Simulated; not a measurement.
# V_O in ScOF (P2_1/c), charge −1, part 2 of 2

Aim: the structure, spin and electronic states of V_O in ScOF (P2_1/c) with charge −1. The model is a cell of 24 host atoms with 1 O taken out.

Plane-wave PAW DFT, LDA; relaxation and single points of a defect supercell at fixed charge in a uniform background.

So far: The structure; Relaxing the atoms, LDA.

## (2) Relaxing the atoms, LDA (continued)

Level of this step: plane-wave PAW DFT, LDA; relaxation of all atoms of a defect supercell at fixed charge in a uniform background; PAW set soft_1.

Relaxation path:

| step | energy less that of the first step (eV) | largest force component (eV/Å) |
| --- | --- | --- |
| 1 | 0.0000 | 0.9850 |
| 2 | -0.3662 | 0.7073 |
| 3 | -0.4679 | 0.3923 |
| 4 | -0.5202 | 0.2322 |
| 5 | -0.5385 | 0.0827 |
| 6 | -0.5418 | 0.0368 |
| 7 | -0.5421 | 0.0090 |

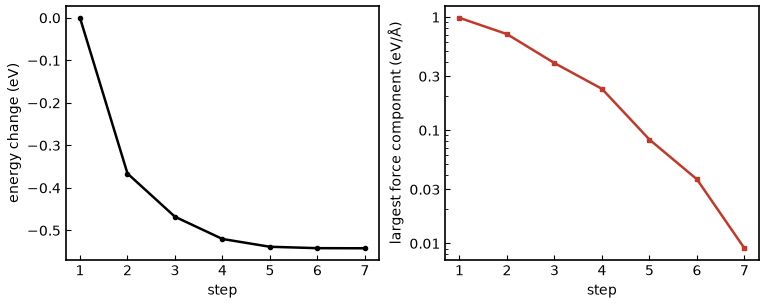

Energy and largest force along the relaxation.

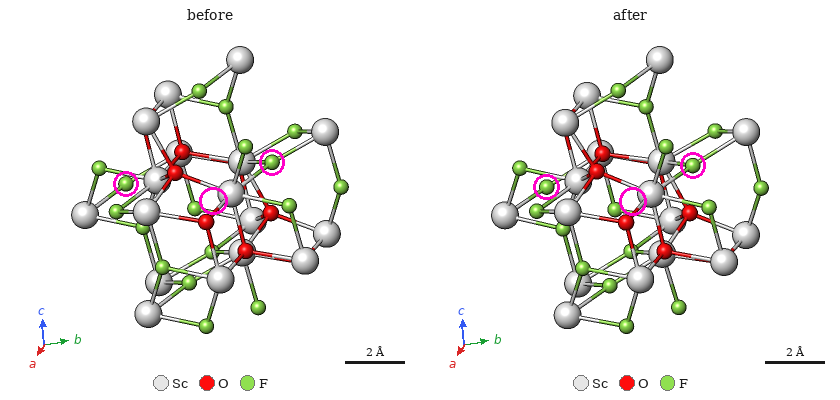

Before and after: the atoms that start within 5 Å of the centre. F22, which moves most, is ringed if it is among them. A ring with no atom in it marks the empty centre.

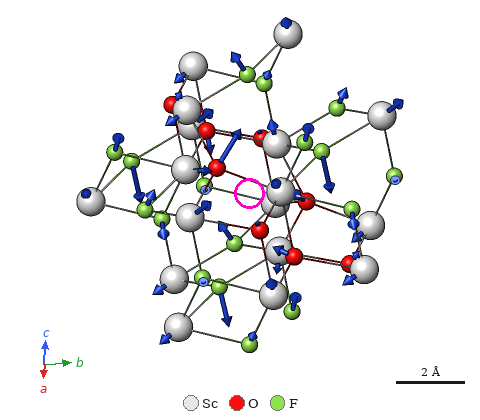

Displacements in the relaxation from the typed sites near the centre, exaggerated, the mean shift taken out; the longest in the cell stands for 0.10 Å. A ring marks the centre wherever it is empty.

The atoms that moved most (Å, from the sites as typed, ahead of the random displacement, the mean shift of all atoms taken out):

| atom | dx | dy | dz | length |
| --- | --- | --- | --- | --- |
| F22 | -0.064 | -0.069 | 0.033 | 0.100 |
| O10 | 0.081 | -0.039 | -0.035 | 0.096 |
| F20 | 0.018 | -0.062 | -0.056 | 0.086 |
| F23 | -0.050 | -0.030 | 0.053 | 0.079 |
| O9 | 0.007 | 0.065 | 0.003 | 0.065 |
| O13 | -0.050 | 0.037 | 0.019 | 0.065 |
| F17 | -0.018 | 0.031 | 0.051 | 0.062 |
| Sc4 | 0.032 | -0.050 | -0.017 | 0.062 |

Final coordinates:

```xyz
23
Lattice="-0.8942 5.0664 5.0783 4.1972 0.0000 5.0670 5.0914 5.0664 -0.0113" Properties=species:S:1:pos:R:3 pbc="T T T"
Sc    3.2387    2.3991    1.4654
Sc    7.4668    7.4302    6.4992
Sc    5.5509    4.9065    6.1558
Sc    0.5141    4.8624    6.1376
Sc    0.9477    2.6526    3.6362
Sc    5.1486    7.7733    8.6832
Sc    7.9397    5.2371    3.9738
Sc    2.7901    5.2317    4.0016
O     6.9699    3.8396    5.1288
O     1.9523    3.7360    5.1022
O     1.8533    1.2291    2.5054
O     6.0661    6.3187    7.5068
O     1.3824    6.3825    5.0367
O     2.3411    3.8160    2.5997
O     6.5186    8.8771    7.6566
F     4.2360    1.6582    3.3343
F     4.1950    6.7411    3.3829
F     4.6508    4.2276    4.2459
F    -0.4202    4.1948    4.2837
F     4.2001    3.3474    6.7550
F     4.1709    8.4505    6.8036
F     8.7938    5.8738    5.8935
F     3.7157    5.9129    5.9245
```

The largest force component ends at 0.0090 eV/Å, within the tolerance of 0.02 eV/Å. The energy fell by 0.54 eV, counted from the randomly displaced start.

Neighbours of the ideal centre at the end:

| atom | distance (Å) |
| --- | --- |
| Sc5 | 2.000 |
| Sc2 | 2.073 |
| Sc7 | 2.075 |
| Sc3 | 2.090 |
| F22 | 2.486 |
| O10 | 2.507 |
| O11 | 2.543 |
| O12 | 2.547 |
| O9 | 2.555 |

## (3) Levels and charges at this geometry

This run also reports how far each state near the gap is spread, and the spin density at the nuclei.

Input file qm1_M1.point/input.yaml:

```yaml
crystal:
  checkpoint: "../qm1_M1.relax.run"
  host: checkpoint
total_charge: -1
basis:
  ecutwfc: 420
  xc_grid: 2
hamiltonian:
  xc: lda
  pseudopotentials: { kind: paw, paw: { folder: soft_1 }, xc_functional: pbe }
kpoints:
  mp_grid: { grid: [1, 1, 1], shift: [0.25, 0.25, 0.25] }
magnetization:
  spin_polarized: true
  initial_magnetization: 1
  spin_locking: { lock_magnetization: hard }
scf:
  occupations: { method: fixed }
  max_iter: 60
output:
  forces: true
  eigenvalues: true
  charged_corrections:
    epsilon: [[3.35, 0.0, -0.09], [0.0, 4.07, 0.0], [-0.09, 0.0, 3.97]]
    static_epsilon: [[8.55, 0.0, -0.76], [0.0, 13.84, 0.0], [-0.76, 0.0, 12.78]]
    defect_position: [0.393491, 0.594603, 0.860237]
  eigenstates: { localisation: true }
  populations: true
  efg: {}
  band_densities: [{ bands: [v1, v1] }, { bands: [c1, c1] }]
  write_density: true
  write_potential: true
  volumetric_format: npy
checkpoint:
  write: "../qm1_M1.point.run"
  compress: false
  write_wavefunctions: false
  write_every: 100000
```

Started as:

```console
$ dft run input.yaml --threads 4 --pin off --max-ram 15073MiB --backend cpu --events-out ev --progress --plain --runs-dir out
```

Numbers of over 12 decimals in the logs are rounded to 6 here.

Output:

```text
[...]
crystal.checkpoint: the structure is that of <dir>, a `relax` run, at its step 7: its result, under lda at a charge of -1 e; 23 atoms read, 0 with a starting moment; no density is read with it (checkpoint.read); crystal.structure_sha256 for this input is
[...]
Crystal: 23 atoms, lattice volume = 261.891 Å³
Basis set: ecut = 420 eV, 5067 PW (Γ), exchange–correlation on 100×90×100 points (8 copies of the dense FFT grid, shifted against one another)
Bands: 117, of which v1, the nominal top of the filled ones, is band 94 counted from 1 (93 counted from 0)
Symmetry: 1 space group operations
[...]
k-points: 1
[...]
Starting moments: Σ|m| = 1 μB on 23 of 23 sites
[...]
SCF iter   1: F=—  HF=-27037.232298 eV  |F-HF|=—  |Δ(HF+E_count)|=         —  Δρ=1.95e-1 (↑1.94e-1 ↓1.95e-1)  dr2=5.39e2  dr2_m=4.41e-2  M=1.000 μB ∫|m|=1.020 μB  β_m=0.30  ethr=3.10e-3  ⟨swp⟩=5.0  Hψ=796  notcnv=0  defer=40
[...]
SCF iter  15: F=-26984.056892 eV  HF=-26984.056892 eV  |F-HF|=2.29e-9  |Δ(HF+E_count)|=   8.53e-9  Δρ=8.33e-7 (↑8.33e-7 ↓7.68e-7)  dr2=6.10e-9  dr2_m=2.37e-11  M=1.000 μB ∫|m|=1.058 μB  ethr=4.03e-11  ⟨swp⟩=7.5  Hψ=1103  notcnv=0
SCF 1 converged in 15 iterations: F = -26984.056892 eV  dr2 = 6.10e-9
[...]
SCF converged after 15 iterations
[...]
Magnetization: 1.0000 μB (94.0000 up, 93.0000 down)
Absolute magnetization: 1.0604 μB (∫|ρ↑−ρ↓|, with the PAW one-centre terms)
[...]
Per-site moments (μB) at R_I (Å): [(0.023838, 0.835256), (0.073706, 0.829671), (0.038590, 0.833675), [... 20 left out ...]
Free energy (F): -26984.056892 eV
[...]
Internal energy: -26984.056892 eV  (E = F + TS)
E sigma→0 (E₀):  -26984.056892 eV
Fermi energy:    11.619138 (↑ 11.619138, ↓ 10.484043) eV
[...]
--- Forces (eV/Å), atoms counted from 1 ---
  atom   1  Sc    -0.00176283    -0.00241550    -0.00165965
  atom   2  Sc     0.00131220     0.00608714    -0.00049067
  atom   3  Sc    -0.00323388    -0.00084474    -0.00651587
  [... 1 atom left out ...]
  atom   5  Sc     0.00009671    -0.00028860    -0.00167802
  [... 1 atom left out ...]
  atom   7  Sc    -0.00096642    -0.00248514    -0.00043112
  [... 1 atom left out ...]
  atom   9  O      0.00159942     0.00111102    -0.00264735
  atom  10  O      0.00023160    -0.00356203     0.00748207
  atom  11  O      0.00029982     0.00765442     0.00552019
  atom  12  O      0.00535126    -0.00161724     0.00292260
  [... 4 atoms left out ...]
  atom  17  F      0.00197725    -0.00124935     0.00301885
  [... 4 atoms left out ...]
  atom  22  F     -0.00038114     0.00067528     0.00043848
  [... 1 atom left out ...]
  max |Σ_I F_I| component: 3.11e-5 eV/Å
--- PAW observables at the nuclei: V_zz in 10²¹ V/m², potentials from the cell's mean, atoms counted from 1 ---
  [... 2 lines on atoms farther from the defect left out ...]
  atom   2  Sc V_zz =    -3.048859   η = 0.3393   by run symmetry: allowed
            electrostatic potential = -2370.000685 V   contact ρ = 48752.039247 e/Å³   contact ρ_s (e/Å³): all electrons -0.051777, valence +0.093454
  atom   3  Sc V_zz =    -3.745297   η = 0.7203   by run symmetry: allowed
[...]
atom   5  Sc V_zz =    -3.574041   η = 0.7170   by run symmetry: allowed
[...]
atom   7  Sc V_zz =    +3.415393   η = 0.9816   by run symmetry: allowed
[...]
atom   9  O  V_zz =    +0.930900   η = 0.7217   by run symmetry: allowed
[...]
atom  10  O  V_zz =    +1.053845   η = 0.8809   by run symmetry: allowed
[...]
atom  11  O  V_zz =    +1.266419   η = 0.2771   by run symmetry: allowed
[...]
atom  12  O  V_zz =    +1.383652   η = 0.5733   by run symmetry: allowed
[...]
atom  17  F  V_zz =    +3.625052   η = 0.9786   by run symmetry: allowed
[...]
atom  22  F  V_zz =    -4.072023   η = 0.9364   by run symmetry: allowed
[...]
F Makov-Payne    = n/a  (the rows are of the electrons' constant alone; dft place-levels tells what screens the charge)
[...]
--- Band table (eV) ---
[...]
--- Löwdin populations: 23 sites ---
  site symbol       q [e]    m [muB]
     0     Sc      9.9040     0.0450
     1     Sc     10.1143     0.1563
     2     Sc     10.0102     0.0802
  [... 1 atom left out ...]
     4     Sc     10.0506     0.1642
  [... 1 atom left out ...]
     6     Sc     10.0711     0.1023
  [... 1 atom left out ...]
     8      O      6.6565     0.0007
     9      O      6.6349     0.0011
    10      O      6.6499    -0.0011
    11      O      6.6484    -0.0047
  [... 4 atoms left out ...]
    16      F      7.4767    -0.0006
  [... 4 atoms left out ...]
    21      F      7.4707    -0.0002
  [... 1 atom left out ...]
  spilling = 0.003695 (of n_electrons = 187.000000)
--- Band densities, each state counted as filled ---
  window                                       electrons  max residual (eV)  cut levels
  bands: [v1, v1]                    1.000000 + 1.000000             2.8e-4           0
  bands: [c1, c1]                    1.000000 + 1.000000             3.4e-4           0
```

Wall time 9 s (4 threads of Intel Xeon Platinum 8175M at 2.50GHz (Skylake/Cascade Lake), shared host); peak memory 0.73 GiB.

From eigenstates.tsv, first k-point; energies on the run's zero. The participation number counts the atoms that a state is spread over, of 23; bands count from 0.

| spin | band | energy (eV) | occupation | participation | largest share on | share |
| --- | --- | --- | --- | --- | --- | --- |
| down | 87 | 6.286 | 1.00 | 8.2 | O15 | 0.22 |
| down | 88 | 6.387 | 1.00 | 9.3 | O12 | 0.18 |
| down | 89 | 6.575 | 1.00 | 6.6 | O13 | 0.29 |
| down | 90 | 6.754 | 1.00 | 8.4 | O15 | 0.21 |
| down | 91 | 6.912 | 1.00 | 7.7 | O14 | 0.22 |
| down | 92 | 10.484 | 1.00 | 7.0 | Sc7 | 0.20 |
| down | 93 | 11.798 | 0.00 | 12.9 | Sc4 | 0.12 |
| down | 94 | 12.005 | 0.00 | 10.8 | Sc1 | 0.16 |
| down | 95 | 12.130 | 0.00 | 10.3 | Sc1 | 0.21 |
| down | 96 | 12.305 | 0.00 | 11.3 | Sc6 | 0.16 |
| down | 97 | 12.423 | 0.00 | 10.8 | Sc6 | 0.16 |
| up | 88 | 6.374 | 1.00 | 9.3 | O12 | 0.18 |
| up | 89 | 6.562 | 1.00 | 6.7 | O13 | 0.29 |
| up | 90 | 6.740 | 1.00 | 8.5 | O15 | 0.21 |
| up | 91 | 6.902 | 1.00 | 7.8 | O14 | 0.22 |
| up | 92 | 10.386 | 1.00 | 7.1 | Sc5 | 0.20 |
| up | 93 | 11.619 | 1.00 | 11.8 | Sc4 | 0.14 |
| up | 94 | 11.919 | 0.00 | 10.7 | Sc1 | 0.16 |
| up | 95 | 12.060 | 0.00 | 10.3 | Sc1 | 0.21 |
| up | 96 | 12.226 | 0.00 | 10.5 | Sc6 | 0.19 |
| up | 97 | 12.347 | 0.00 | 11.7 | Sc3 | 0.14 |
| up | 98 | 12.527 | 0.00 | 10.7 | Sc6 | 0.18 |

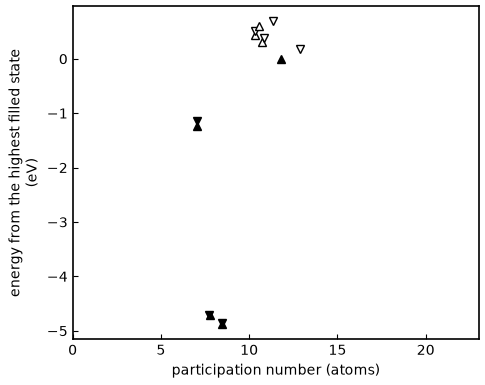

States next to the filling edge at the first k-point: energy against spread. Filled marks are occupied, open marks empty; triangles up and down are the spins.

Under LDA at one point at (¼, ¼, ¼), the highest filled state is spin up, spread over 12 of 23 atoms, and the lowest empty one, 0.18 eV above it, is spin down, spread over 13 of 23 atoms.

Valence electrons by atom (Löwdin), nearest atoms first, with the excess over far atoms of the same element, which can also hold differences between inequivalent host sites (the log counts sites from 0):

| atom | distance from the centre (Å) | electrons | excess |
| --- | --- | --- | --- |
| Sc5 | 2.00 | 10.051 | 0.123 |
| Sc2 | 2.07 | 10.114 | 0.187 |
| Sc7 | 2.07 | 10.071 | 0.144 |
| Sc3 | 2.09 | 10.010 | 0.083 |
| F22 | 2.49 | 7.471 | -0.009 |
| O10 | 2.51 | 6.635 | -0.016 |
| O11 | 2.54 | 6.650 | -0.001 |
| O12 | 2.55 | 6.648 | -0.002 |

The largest moments in the atoms' spheres: Sc4 0.11, Sc8 0.09, Sc5 0.08, Sc2 0.07, Sc7 0.05, Sc6 0.04 μB.

Isotropic hyperfine couplings from the contact spin densities (Fermi contact term with core polarisation, no dipolar part), the largest:

| atom | isotope | distance from the centre (Å) | contact spin density (e/Å³) | A (MHz) |
| --- | --- | --- | --- | --- |
| F21 | 19F | 3.63 | 0.0394 | 24.6 |
| Sc4 | 45Sc | 3.86 | -0.121 | -19.5 |
| Sc5 | 45Sc | 2.00 | -0.0802 | -12.9 |
| Sc7 | 45Sc | 2.07 | -0.0741 | -11.9 |
| Sc8 | 45Sc | 4.02 | -0.0604 | -9.7 |
| F17 | 19F | 2.86 | -0.0156 | -9.7 |
| F23 | 19F | 2.99 | 0.0146 | 9.1 |
| Sc2 | 45Sc | 2.07 | -0.0518 | -8.3 |
| Sc1 | 45Sc | 4.13 | -0.0439 | -7.1 |
| F19 | 19F | 3.53 | 0.00962 | 6.0 |

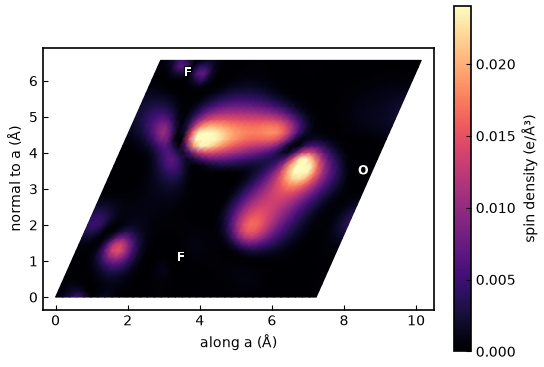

Spin density in the ac plane at fractional y = 0.595, through the centre, with atoms of O and F within 0.45 Å of it.

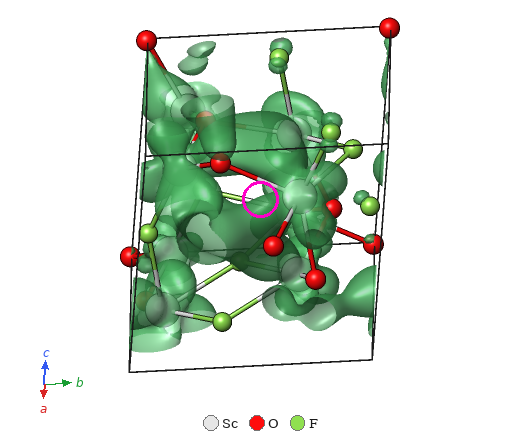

Surface of spin density = 0.0077 e/Å³, which holds about 70 % of the integral of its size. A ring marks the centre wherever it is empty. Bonds to atoms that aren't drawn are left out.

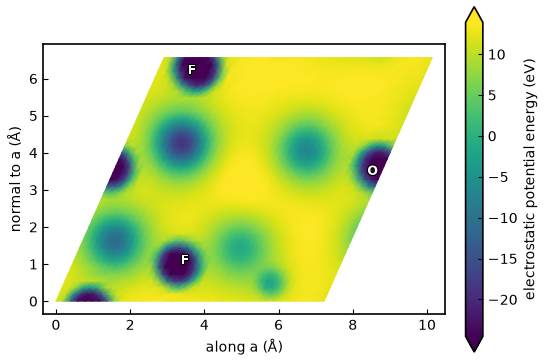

Electrostatic potential energy in the ac plane at fractional y = 0.595, through the centre, with atoms of O and F within 0.45 Å of it. With pseudopotentials it is smooth inside the atoms' cores, unlike the true potential.

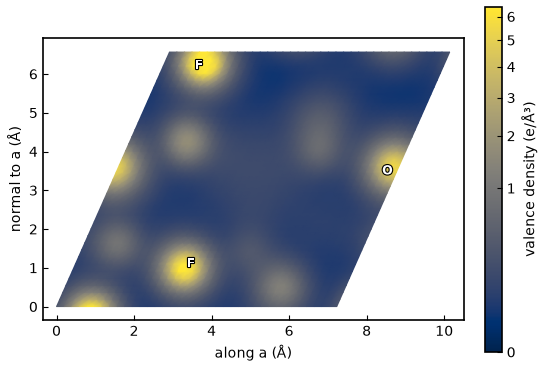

Valence density in the ac plane at fractional y = 0.595, through the centre, with atoms of O and F within 0.45 Å of it. It is the smooth field of the valence electrons, not physical close to the nuclei. The colour scale is stretched toward low values.

## (4) A series in k-mesh

Input file qm1_M1.s0/input.yaml:

```yaml
crystal:
  checkpoint: "../qm1_M1.relax.run"
  host: checkpoint
total_charge: -1
basis:
  ecutwfc: 420
  xc_grid: 2
hamiltonian:
  xc: lda
  pseudopotentials: { kind: paw, paw: { folder: soft_1 }, xc_functional: pbe }
kpoints:
  mp_grid: { grid: [1, 1, 1] }
magnetization:
  spin_polarized: true
  initial_magnetization: 1
  spin_locking: { lock_magnetization: hard }
scf:
  occupations: { method: fermi_dirac, width: 0.01 }
  max_iter: 60
output:
  forces: true
  eigenvalues: true
  charged_corrections:
    epsilon: [[3.35, 0.0, -0.09], [0.0, 4.07, 0.0], [-0.09, 0.0, 3.97]]
    static_epsilon: [[8.55, 0.0, -0.76], [0.0, 13.84, 0.0], [-0.76, 0.0, 12.78]]
    defect_position: [0.393491, 0.594603, 0.860237]
checkpoint:
  write: "../qm1_M1.s0.run"
  compress: false
  write_wavefunctions: false
  write_every: 100000
```

Single points on the same structure, on Intel Xeon Platinum 8175M at 2.50GHz (Skylake/Cascade Lake), shared host:

| setting | threads | energy less the last (eV) | largest force (eV/Å) | SCF cycles | time | peak memory (GiB) |
| --- | --- | --- | --- | --- | --- | --- |
| 1x1x1 Gamma | 4 | 0.3339 | 0.341 | 14 | 4.5 s | 0.55 |
| 1x1x1 zone corner | 4 | -0.2100 | 0.268 | 14 | 5 s | 0.65 |
| 2x2x2 Gamma | 4 | 0.0012 | 0.223 | 14 | 15 s | 1.2 |
| 2x2x2 shifted | 4 | -0.0071 | 0.205 | 14 | 15 s | 0.97 |
| 3x3x3 Gamma | 4 | 0.0000 | 0.213 | 17 | 55 s | 1.3 |

From the caveats of place-levels on the LDA run of this state at one point at (¼, ¼, ¼), each cut to its opening words:

- charge −1 (1 μB): it parts from the run at its places by a charge that spreads by about 1.9 Å along one vector (1.1 Å or more is wide), by its potential at epsilon [[3.35, 0, [...]
- charge −1 (1 μB): its alignment with the host at atomic sites is doubtful: the mean over the far sites moves by +0.0670 eV from their farther parts to their nearer, more than [...]
- charge −1 (1 μB): the far atoms show a dipole or second moment of the defect's charge, for which the correction takes or leaves out 0.175 eV: further moments aren't read, and [...]

## (5) Outcome

| Quantity | Value |
| --- | --- |
| charge | −1 |
| total moment | 1.00 μB, locked in the input |
| energy gained in the first finished relaxation of this state as set up | 0.54 eV, from the randomly displaced start |
| largest displacement from the ideal sites | 0.10 Å |
| atoms nearest to the centre | Sc 2.00, Sc 2.07, Sc 2.07, Sc 2.09, F 2.49, O 2.51, O 2.54, O 2.55, O 2.55 Å |
| highest filled state at the first k-point | spin up, spread over 12 of 23 atoms |
| lowest empty state at the first k-point | 0.18 eV above it, spin down, spread over 13 of 23 atoms |

At charge −1 the cell relaxes by 0.54 eV from its start (a figure that depends in part on that start) in its first finished relaxation; after the last one (LDA) atoms stand up to 0.10 Å from the ideal sites; at the first k-point the highest filled state is spread over 12 of 23 atoms and the lowest empty one lies 0.18 eV above it. place-levels (LDA) holds charge −1 at 1 μB, and puts (0/−1) at 4.60 eV above the valence top, with a gap of 4.54 eV. The energy fell by 0.542 eV from the randomly displaced start; against the sites as typed, F22 ends farthest off, by 0.10 Å, once the mean shift is taken out. Against a neutral run at the same places, place-levels reads the difference in charge as wide (1.87 Å where it is widest against the cell, wide from 1.08 Å); the carrier so read can be that of either run. Under LDA the spin or a carrier reads as spread out; as far as it is, those hyperfine couplings shrink as the cell grows and aren't those of a centre alone. What this leaves open: one k-point off the zone centre stands for the whole zone; the images are only 6.6 Å apart; LDA makes the gap too small and tends to spread out bound carriers.

[Logs are printed without paths, hosts, clocks, repeated set-up lines and the standing remarks that a program may print on its own settings, such as how far it seeks lower states.]

[Hosts, paths, dates, database ids (printed as entryN), source tags and the programs' standing remarks are cut or masked in the printed files.]

[A defect's name tells the site on which it was built; relaxed atoms can leave that site.]

[For some hosts the program warned that the k-mesh of the response run may be too coarse for force constants and the static dielectric constant; such warnings are not shown here.]
